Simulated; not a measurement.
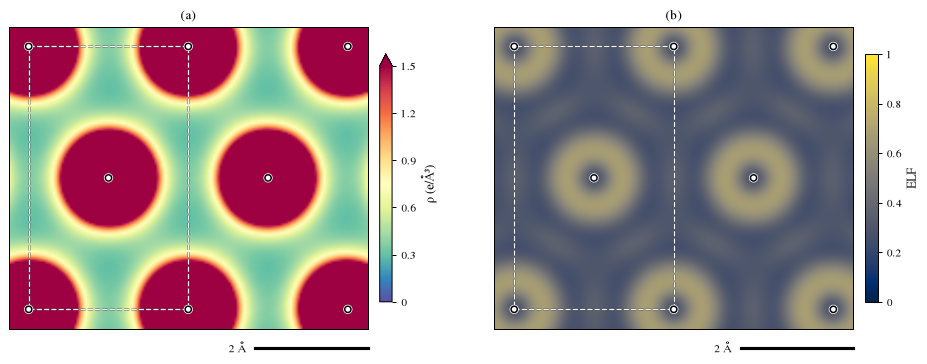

Ir. (a) valence pseudo-density; (b) electron localisation function on the (101̄) plane of the conventional cell. Circles mark the nuclei in the plane (Ir).

Space group I4/mmm; computed pressure about −24 GPa in this cell; computed without spin polarisation.

Computed with DFT LDA, scalar-relativistic, plane waves, PAW.

The density is the valence pseudo-density of a PAW calculation; it isn't the true density close to the nuclei.

The calculation's input:

```
crystal:
  lattice:
    - [0.0, 2.0058701901, 1.856834035]
    - [2.0058701901, 0.0, 1.856834035]
    - [2.0058701901, 2.0058701901, 0.0]
  atoms:
    - { symbol: Ir, position: [0.0, 0.0, 0.0] }
basis:
  ecutwfc: 420
kpoints:
  mp_grid: { grid: [22, 22, 22] }
hamiltonian:
  xc: lda
scf:
  occupations: { method: gaussian, width: 0.15 }
output:
  forces: true
  stress: true
  eigenvalues: true
  write_density: true
  write_potential: true
  elf: true
  volumetric_format: npy
```

Command:

```sh
dft run input.yaml --threads 1 --pin off --max-ram 2048MiB --backend cpu --events-out ev --progress --plain --runs-dir out
```

Below, planes, directions and counts refer to the conventional cell (a = 2.84 Å, b = 2.84 Å, c = 3.71 Å, α = 90.00°, β = 90.00°, γ = 90.00°).

> Interpret the plot.

- The plane passes through Ir nuclei.
- Ir–Ir (2.73 Å): ρ at the midpoint is about 0.43 e/Å³; the ELF is about 0.35 at the midpoint.
- Ir–Ir (2.84 Å): ρ is about 0.37 e/Å³ halfway; the ELF is about 0.35 at the midpoint: no shared electron pair shows on this line.
- Between the atoms the lowest density in this plane is 0.3 e/Å³.
- The features right at Ir lie inside the PAW spheres, where the map follows smoothed inner orbitals and isn't to be read closely.

> Metal or insulator at this level of theory?

It is metallic or semimetallic at this level of theory: no gap opens.

The LDA single point behind this took 9.9 s of wall time on one thread of AMD EPYC 7R43 (Zen 3), with a peak memory of 0.45 GiB. The host was shared with other jobs. The program was a development build.
